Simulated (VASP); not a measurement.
# ZrO₂: density of states

ZrO₂ (space group Fm3̄m, No. 225), a = 5.118 Å. Computed with PBE in VASP (a plane-wave cutoff of 520 eV and 9 × 9 × 9 k-points). The cell was relaxed with PBE. Zero is the top of the valence band.

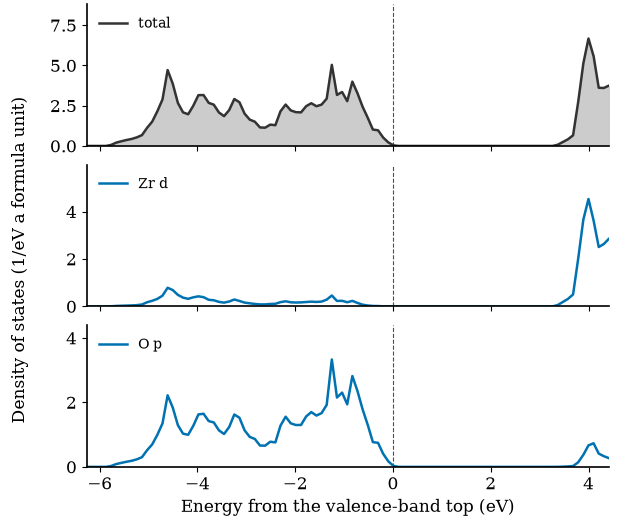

Between 0 and 3.31 eV the mesh has no states: that is the gap. From about −5.8 eV up to zero the filled states follow one another without a break and hold 12 electrons a formula unit; taken together they are mostly O p (about 60 %). The run's other 12 electrons a formula unit lie deeper. In the first eV above the gap the states are mostly Zr d (about 70 %). PBE as a rule gives too small a gap, so the measured one is probably larger. The curves by orbital and the shares of the total count only what lies inside spheres round the atoms; the rest lies between them. Pure ZrO₂ takes this form only at high temperature.

Cost of the run (VASP, SCF and DOS, PBE, ZrO2, 12 atoms, k-mesh 9×9×9, cutoff 520 eV): 11 min of wall time on 2 MPI ranks of AMD EPYC 9R45 (Zen 5), shared host.
